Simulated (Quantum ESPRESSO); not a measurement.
Workfunction calculation, with input and output: TiS2 (part 1 of 2)

System: TiS2 (slab, 12 atoms in the cell).
Method: Kohn-Sham DFT of a periodic cell, LDA, GBRV 1.5 LDA, no spin polarisation (Quantum ESPRESSO 7.5).

The structure derives from an entry of the Crystallography Open Database.

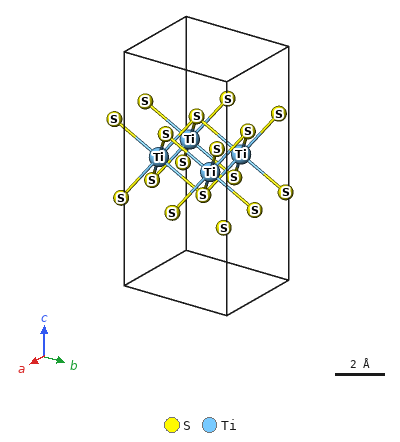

*The structure as given in the input (ball-and-stick view of the cell of the calculation, with the vacuum cut short, seen slightly off an axis; bonded neighbours outside the cell are drawn too).*

Near neighbours in the crystal (not all of them lie inside the picture): S has 3 Ti at 2.43 Å; Ti has 6 S at 2.43 Å.

Input
```
&CONTROL
  calculation = 'scf'
  prefix = 'pwscf'
  outdir = './tmp'
  pseudo_dir = './pseudo'
  tprnfor = .true.
  disk_io = 'low'
  tefield = .true.
  dipfield = .true.
/
&SYSTEM
  ibrav = 0
  nat = 12
  ntyp = 2
  ecutwfc = 40
  ecutrho = 200
  nbnd = 62
  occupations = 'smearing'
  smearing = 'mp'
  degauss = 0.00367493
  edir = 3
  emaxpos = 0.9132
  eopreg = 0.0463
  eamp = 0
/
&ELECTRONS
  conv_thr = 1.2d-08
  electron_maxstep = 150
  mixing_beta = 0.3
  mixing_mode = 'local-TF'
  tqr = .true.
/
ATOMIC_SPECIES
S     32.0600 s_lda_v1.4.uspp.F.UPF
Ti    47.8670 ti_lda_v1.4.uspp.F.UPF
CELL_PARAMETERS angstrom
   6.7967404688    0.0000000000    0.0000000000
   3.3770774543    5.8983920578    0.0000000000
   0.0000000000    0.0000000000   21.6095600220
ATOMIC_POSITIONS crystal
S      0.4253392100    0.4253393100    0.3702065200
S      0.4253392500    0.9253393000    0.3702065200
S      0.9253391700    0.4253393100    0.3702065200
S      0.9253392200    0.9253393000    0.3702065200
Ti     0.0921964500    0.0921964800    0.4363707500
Ti     0.0921963400    0.5921964800    0.4363707500
Ti     0.5921964100    0.0921964800    0.4363707500
Ti     0.5921964600    0.5921964800    0.4363707500
S      0.2590535500    0.2590536500    0.5025349900
S      0.2590535900    0.7590536500    0.5025349900
S      0.7590536600    0.2590536500    0.5025349900
S      0.7590535600    0.7590536500    0.5025349900
K_POINTS automatic
3 3 1 0 0 0
```

File pp_density.in
```
&INPUTPP
  prefix = 'pwscf'
  outdir = './tmp'
  filplot = 'density.dat'
  plot_num = 0
/
&PLOT
  nfile = 1
  filepp(1) = 'density.dat'
  iflag = 3
  output_format = 6
  fileout = 'density.cube'
/
```

File pp_potential.in
```
&INPUTPP
  prefix = 'pwscf'
  outdir = './tmp'
  filplot = 'potential.dat'
  plot_num = 11
/
&PLOT
  nfile = 1
  filepp(1) = 'potential.dat'
  iflag = 3
  output_format = 6
  fileout = 'potential.cube'
/
```

Command:
```bash
OMP_NUM_THREADS=1 mpirun -n 4 pw.x -in pw.in > pw.out
OMP_NUM_THREADS=1 mpirun -n 1 pp.x -in pp_density.in > pp_density.out
OMP_NUM_THREADS=1 mpirun -n 1 pp.x -in pp_potential.in > pp_potential.out
```

Log
```
This program is part of the open-source Quantum ESPRESSO suite
     for quantum simulation of materials; please cite
         "P. Giannozzi et al., J. Phys.:Condens. Matter 21 395502 (2009);
         "P. Giannozzi et al., J. Phys.:Condens. Matter 29 465901 (2017);
         "P. Giannozzi et al., J. Chem. Phys. 152 154105 (2020);
          URL
     in publications or presentations arising from this work. More details at

     Presently no symmetry can be used with electric field

     Found identity + (  0.0000  0.5000  0.0000) symmetry
     This is a supercell, fractional translations are disabled

     Subspace diagonalization in iterative solution of the eigenvalue problem:
     a serial algorithm will be used

     --------------------
     sticks:   dense  smooth     PW     G-vecs:    dense   smooth      PW
     Min         567     453    125                69783    49929    7269
     Max         568     454    127                69788    49938    7272
     Sum        2271    1813    503               279145   199729   29081

     Using Slab Decomposition

     bravais-lattice index     =            0
     lattice parameter (alat)  =      12.8440  a.u.
     unit-cell volume          =    5846.2428 (a.u.)^3
     number of atoms/cell      =           12
     number of atomic types    =            2
     number of electrons       =        96.00
     number of Kohn-Sham states=           62
     kinetic-energy cutoff     =      40.0000  Ry
     charge density cutoff     =     200.0000  Ry
     scf convergence threshold =      1.2E-08
     mixing beta               =       0.3000
     number of iterations used =            8  local-TF  mixing
     Exchange-correlation=  SLA  PZ   NOGX NOGC
                           (   1   1   0   0   0   0   0)

     celldm(1)=  12.843978  celldm(2)=   0.000000  celldm(3)=   0.000000
     celldm(4)=   0.000000  celldm(5)=   0.000000  celldm(6)=   0.000000

     crystal axes: (cart. coord. in units of alat)
               a(1) = (   1.000000   0.000000   0.000000 )
               a(2) = (   0.496867   0.867827   0.000000 )
               a(3) = (   0.000000   0.000000   3.179400 )

     reciprocal axes: (cart. coord. in units 2 pi/alat)
               b(1) = (  1.000000 -0.572542  0.000000 )
               b(2) = (  0.000000  1.152304  0.000000 )
               b(3) = (  0.000000  0.000000  0.314525 )

     PseudoPot. # 1 for S  read from file:
     s_lda_v1.4.uspp.F.UPF
     Pseudo is Ultrasoft + core correction, Zval =  6.0
     Generated by new atomic code, or converted to UPF format
     Using radial grid of  907 points,  6 beta functions with:
                l(1) =   0
                l(2) =   0
                l(3) =   1
                l(4) =   1
                l(5) =   2
                l(6) =   2
     Q(r) pseudized with  8 coefficients,  rinner =    1.300   1.300   1.300
                                                       1.300   1.300

     PseudoPot. # 2 for Ti read from file:
     ti_lda_v1.4.uspp.F.UPF
     Pseudo is Ultrasoft + core correction, Zval = 12.0
     Generated by new atomic code, or converted to UPF format
     Using radial grid of  851 points,  6 beta functions with:
                l(1) =   0
                l(2) =   0
                l(3) =   1
                l(4) =   1
                l(5) =   2
                l(6) =   2
     Q(r) pseudized with  6 coefficients,  rinner =    1.000   1.000   1.000
                                                       1.000   1.000

     atomic species   valence    mass     pseudopotential
     S                 6.00    32.06000     S ( 1.00)
     Ti               12.00    47.86700     Ti( 1.00)

     No symmetry found

   Cartesian axes

     site n.     atom                  positions (alat units)
         1        S      tau(   1) = (   0.6366764   0.3691208   1.1770348  )
         2        S      tau(   2) = (   0.8851100   0.8030340   1.1770348  )
         3        S      tau(   3) = (   1.1366763   0.3691208   1.1770348  )
         4        S      tau(   4) = (   1.3851100   0.8030340   1.1770348  )
         5        Ti     tau(   5) = (   0.1380059   0.0800106   1.3873974  )
         6        Ti     tau(   6) = (   0.3864394   0.5139238   1.3873974  )
         7        Ti     tau(   7) = (   0.6380058   0.0800106   1.3873974  )
         8        Ti     tau(   8) = (   0.8864395   0.5139238   1.3873974  )
         9        S      tau(   9) = (   0.3877688   0.2248136   1.5977600  )
        10        S      tau(  10) = (   0.6362025   0.6587269   1.5977600  )
        11        S      tau(  11) = (   0.8877689   0.2248136   1.5977600  )
        12        S      tau(  12) = (   1.1362024   0.6587269   1.5977600  )

     number of k points=     5  Methfessel-Paxton smearing, width (Ry)=  0.0037
                       cart. coord. in units 2pi/alat
        k(    1) = (   0.0000000   0.0000000   0.0000000), wk =   0.2222222
        k(    2) = (   0.0000000   0.3841013   0.0000000), wk =   0.4444444
        k(    3) = (   0.3333333  -0.1908473   0.0000000), wk =   0.4444444
        k(    4) = (   0.3333333   0.1932540   0.0000000), wk =   0.4444444
        k(    5) = (   0.3333333  -0.5749487   0.0000000), wk =   0.4444444

     Dense  grid:   279145 G-vectors     FFT dimensions: (  60,  60, 192)

     Smooth grid:   199729 G-vectors     FFT dimensions: (  54,  54, 180)
     Real space treatment of Q(r)

     Initializing real-space augmentation for DENSE grid
     Message from routine real_space_q:
     integrated real space q too different from target q
     Largest difference:   0.001214 for atom type # 1

     Initial potential from superposition of free atoms

     starting charge      91.9996, renormalised to      96.0000

     negative rho (up, down):  1.512E-02 0.000E+00

     Adding external electric field

     Computed dipole along edir(3) :
        Dipole                0.0000 Ry au,          0.0000 Debye
        Dipole field          0.0000 Ry au,

        Potential amp.       -0.0000 Ry
        Total length         38.9454 bohr

     Starting wfcs are   72 randomized atomic wfcs

     Self-consistent Calculation

     iteration #  1     ecut=    40.00 Ry     beta= 0.30
     Davidson diagonalization with overlap
     ethr =  1.00E-02,  avg # of iterations =  2.8

     Threshold (ethr) on eigenvalues was too large:
     Diagonalizing with lowered threshold

     Davidson diagonalization with overlap
     ethr =  6.70E-04,  avg # of iterations =  2.0

     negative rho (up, down):  1.021E-02 0.000E+00

     Adding external electric field

     Computed dipole along edir(3) :
        Dipole                0.0000 Ry au,          0.0001 Debye
        Dipole field          0.0000 Ry au,

        Potential amp.       -0.0000 Ry
        Total length         38.9454 bohr

     total energy              =    -670.99198536 Ry
     estimated scf accuracy    <       0.81157467 Ry

     iteration #  2     ecut=    40.00 Ry     beta= 0.30
     Davidson diagonalization with overlap
     ethr =  8.45E-04,  avg # of iterations =  1.0

     negative rho (up, down):  3.536E-03 0.000E+00

     Adding external electric field

     Computed dipole along edir(3) :
        Dipole                0.0002 Ry au,          0.0004 Debye
        Dipole field          0.0000 Ry au,

        Potential amp.       -0.0000 Ry
        Total length         38.9454 bohr

     total energy              =    -670.75453487 Ry
     estimated scf accuracy    <       0.60586679 Ry

     iteration #  3     ecut=    40.00 Ry     beta= 0.30
     Davidson diagonalization with overlap
     ethr =  6.31E-04,  avg # of iterations =  2.0

     negative rho (up, down):  3.390E-03 0.000E+00

     Adding external electric field

     Computed dipole along edir(3) :
        Dipole                0.0002 Ry au,          0.0005 Debye
        Dipole field          0.0000 Ry au,

        Potential amp.       -0.0000 Ry
        Total length         38.9454 bohr

     total energy              =    -670.83568905 Ry
     estimated scf accuracy    <       0.20251359 Ry

     iteration #  4     ecut=    40.00 Ry     beta= 0.30
     Davidson diagonalization with overlap
     ethr =  2.11E-04,  avg # of iterations =  2.0

     negative rho (up, down):  1.754E-03 0.000E+00

     Adding external electric field

     Computed dipole along edir(3) :
        Dipole                0.0003 Ry au,          0.0009 Debye
        Dipole field          0.0000 Ry au,

        Potential amp.       -0.0001 Ry
        Total length         38.9454 bohr

     total energy              =    -670.80076631 Ry
     estimated scf accuracy    <       0.20273005 Ry

     iteration #  5     ecut=    40.00 Ry     beta= 0.30
     Davidson diagonalization with overlap
     ethr =  2.11E-04,  avg # of iterations =  2.0

     negative rho (up, down):  3.135E-03 0.000E+00

     Adding external electric field

     Computed dipole along edir(3) :
        Dipole                0.0004 Ry au,          0.0010 Debye
        Dipole field          0.0000 Ry au,

        Potential amp.       -0.0001 Ry
        Total length         38.9454 bohr

     total energy              =    -670.81186216 Ry
     estimated scf accuracy    <       0.04548247 Ry

     iteration #  6     ecut=    40.00 Ry     beta= 0.30
     Davidson diagonalization with overlap
     ethr =  4.74E-05,  avg # of iterations =  5.0

     negative rho (up, down):  2.438E-03 0.000E+00

     Adding external electric field

     Computed dipole along edir(3) :
        Dipole                0.0007 Ry au,          0.0017 Debye
        Dipole field          0.0000 Ry au,

        Potential amp.       -0.0001 Ry
        Total length         38.9454 bohr

     total energy              =    -670.81814792 Ry
     estimated scf accuracy    <       0.22602743 Ry

     iteration #  7     ecut=    40.00 Ry     beta= 0.30
     Davidson diagonalization with overlap
     ethr =  4.74E-05,  avg # of iterations =  2.0

     negative rho (up, down):  2.050E-03 0.000E+00

     Adding external electric field

     Computed dipole along edir(3) :
        Dipole                0.0007 Ry au,          0.0019 Debye
        Dipole field          0.0000 Ry au,

        Potential amp.       -0.0001 Ry
        Total length         38.9454 bohr

     total energy              =    -670.81158400 Ry
     estimated scf accuracy    <       0.10493521 Ry

     iteration #  8     ecut=    40.00 Ry     beta= 0.30
     Davidson diagonalization with overlap
     ethr =  4.74E-05,  avg # of iterations =  2.2

     negative rho (up, down):  1.949E-03 0.000E+00

     Adding external electric field

     Computed dipole along edir(3) :
        Dipole                0.0008 Ry au,          0.0021 Debye
        Dipole field          0.0000 Ry au,

        Potential amp.       -0.0001 Ry
        Total length         38.9454 bohr

     total energy              =    -670.80394404 Ry
     estimated scf accuracy    <       0.03417382 Ry

     iteration #  9     ecut=    40.00 Ry     beta= 0.30
     Davidson diagonalization with overlap
     ethr =  3.56E-05,  avg # of iterations =  4.8

     negative rho (up, down):  1.357E-02 0.000E+00

     Adding external electric field

     Computed dipole along edir(3) :
        Dipole                0.0008 Ry au,          0.0020 Debye
        Dipole field          0.0000 Ry au,

        Potential amp.       -0.0001 Ry
        Total length         38.9454 bohr

     total energy              =    -670.80844862 Ry
     estimated scf accuracy    <       0.04047070 Ry

     iteration # 10     ecut=    40.00 Ry     beta= 0.30
     Davidson diagonalization with overlap
     ethr =  3.56E-05,  avg # of iterations =  2.0

     negative rho (up, down):  1.492E-02 0.000E+00

     Adding external electric field

     Computed dipole along edir(3) :
        Dipole                0.0006 Ry au,          0.0015 Debye
        Dipole field          0.0000 Ry au,

        Potential amp.       -0.0001 Ry
        Total length         38.9454 bohr

     total energy              =    -670.81233315 Ry
     estimated scf accuracy    <       0.00402442 Ry

     iteration # 11     ecut=    40.00 Ry     beta= 0.30
     Davidson diagonalization with overlap
     ethr =  4.19E-06,  avg # of iterations =  3.6

     negative rho (up, down):  2.465E-02 0.000E+00

     Adding external electric field

     Computed dipole along edir(3) :
        Dipole                0.0000 Ry au,          0.0001 Debye
        Dipole field          0.0000 Ry au,

        Potential amp.       -0.0000 Ry
        Total length         38.9454 bohr

     total energy              =    -670.81166645 Ry
     estimated scf accuracy    <       0.00276434 Ry

     iteration # 12     ecut=    40.00 Ry     beta= 0.30
     Davidson diagonalization with overlap
     ethr =  2.88E-06,  avg # of iterations =  3.6

     negative rho (up, down):  2.270E-02 0.000E+00

     Adding external electric field

     Computed dipole along edir(3) :
        Dipole               -0.0002 Ry au,         -0.0005 Debye
        Dipole field         -0.0000 Ry au,

        Potential amp.        0.0000 Ry
        Total length         38.9454 bohr

     total energy              =    -670.81152255 Ry
     estimated scf accuracy    <       0.00628494 Ry

     iteration # 13     ecut=    40.00 Ry     beta= 0.30
     Davidson diagonalization with overlap
     ethr =  2.88E-06,  avg # of iterations =  4.0

     negative rho (up, down):  2.202E-02 0.000E+00

     Adding external electric field

     Computed dipole along edir(3) :
        Dipole               -0.0002 Ry au,         -0.0004 Debye
        Dipole field         -0.0000 Ry au,

        Potential amp.        0.0000 Ry
        Total length         38.9454 bohr

     total energy              =    -670.81252017 Ry
     estimated scf accuracy    <       0.00131239 Ry

     iteration # 14     ecut=    40.00 Ry     beta= 0.30
     Davidson diagonalization with overlap
     ethr =  1.37E-06,  avg # of iterations =  1.0

     negative rho (up, down):  1.404E-02 0.000E+00

     Adding external electric field

     Computed dipole along edir(3) :
        Dipole               -0.0001 Ry au,         -0.0002 Debye
        Dipole field         -0.0000 Ry au,

        Potential amp.        0.0000 Ry
        Total length         38.9454 bohr

     total energy              =    -670.81249310 Ry
     estimated scf accuracy    <       0.00025354 Ry

     iteration # 15     ecut=    40.00 Ry     beta= 0.30
     Davidson diagonalization with overlap
     ethr =  2.64E-07,  avg # of iterations =  6.0

     negative rho (up, down):  1.496E-02 0.000E+00

     Adding external electric field

     Computed dipole along edir(3) :
        Dipole               -0.0001 Ry au,         -0.0003 Debye
        Dipole field         -0.0000 Ry au,

        Potential amp.        0.0000 Ry
        Total length         38.9454 bohr

     total energy              =    -670.81203641 Ry
     estimated scf accuracy    <       0.00713911 Ry

     iteration # 16     ecut=    40.00 Ry     beta= 0.30
     Davidson diagonalization with overlap
     ethr =  2.64E-07,  avg # of iterations =  5.0

     negative rho (up, down):  1.424E-02 0.000E+00

     Adding external electric field

     Computed dipole along edir(3) :
        Dipole               -0.0001 Ry au,         -0.0002 Debye
        Dipole field         -0.0000 Ry au,

        Potential amp.        0.0000 Ry
        Total length         38.9454 bohr

     total energy              =    -670.81258305 Ry
     estimated scf accuracy    <       0.00015598 Ry

     iteration # 17     ecut=    40.00 Ry     beta= 0.30
     Davidson diagonalization with overlap
     ethr =  1.62E-07,  avg # of iterations =  4.6

     negative rho (up, down):  1.423E-02 0.000E+00

     Adding external electric field
```

Cost: the Quantum ESPRESSO run behind this took 3.1 min of wall time on 4 MPI ranks of Arm Neoverse V1. The host was shared, so the time is rough.
